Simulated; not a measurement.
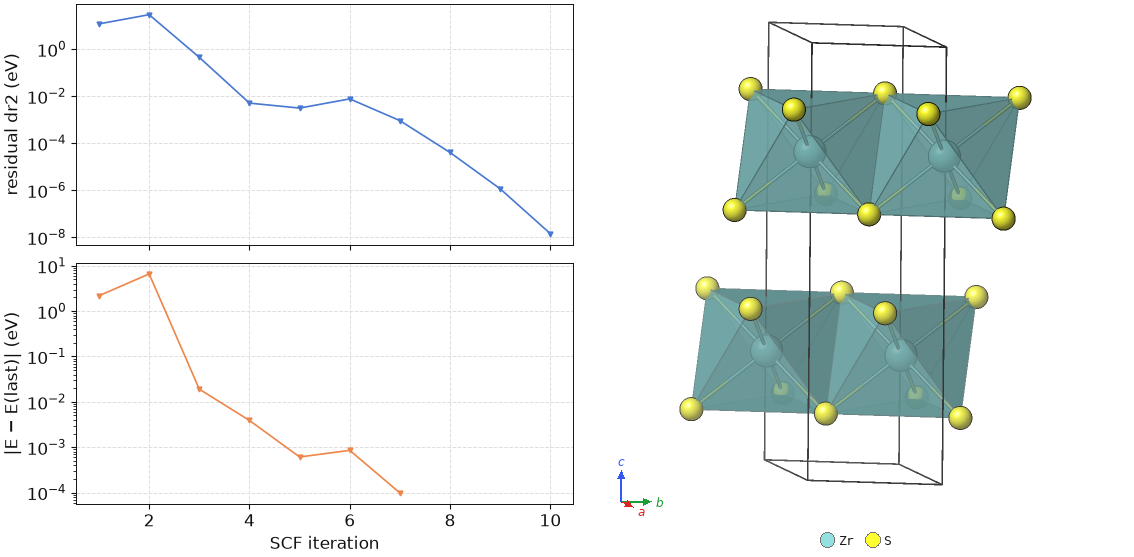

Beside the plot: the structure in its conventional cell.

The plot shows the SCF iterations of a calculation: density residual dr2, distance of the Harris–Foulkes energy from its last value. Energy differences below 3 × 10⁻⁶ eV aren't drawn.

ZrS2 (6 atoms in the cell), run with an electronic-structure code.

```
crystal:
  lattice:
    - [-3.6273863795, 0.0, 0.0]
    - [-1.8136931898, -3.141408754, 0.0]
    - [-0.362738638, 0.0, 11.761575998]
  atoms:
    - { symbol: Zr, position: [-0.025, 0.0, 0.25] }
    - { symbol: Zr, position: [-0.075, 0.0, 0.75] }
    - { symbol: S, position: [0.2459790828, 0.3333333333, 0.8735425051] }
    - { symbol: S, position: [0.2959790828, 0.3333333333, 0.3735425051] }
    - { symbol: S, position: [0.6540209172, 0.6666666667, 0.1264574949] }
    - { symbol: S, position: [0.6040209172, 0.6666666667, 0.6264574949] }
basis:
  ecutwfc: 420
kpoints:
  mp_grid: { grid: [9, 9, 3] }
hamiltonian:
  xc: pbesol
  hubbard: { sites: [{ species: Zr, l: d, u_eff: 4.0 }], double_counting: amf }
scf:
  occupations: { method: gaussian, width: 0.05 }
  mixing: { preconditioner: ldos }
output:
  forces: true
  eigenvalues: true
  stress: true
```

Command:
```bash
dft run input.yaml --threads 2 --pin off --max-ram 5120MiB --backend cpu --events-out ev --progress --plain --runs-dir out
```

Q: Was self-consistency reached?

A: It converged, after 10 iterations. The residual falls unevenly and jumps up by a factor of two or more twice on the way down.

Q: Read the residual at the first and at the last step drawn.

A: It starts near 10 and ends near 10⁻⁸ eV.

Run time: a run of the calculation behind this (6 atoms in its input) took 24 s of wall time on 2 threads of Arm Neoverse V1, with a peak memory of 0.96 GiB. The host was shared with other jobs. The program was a development build.
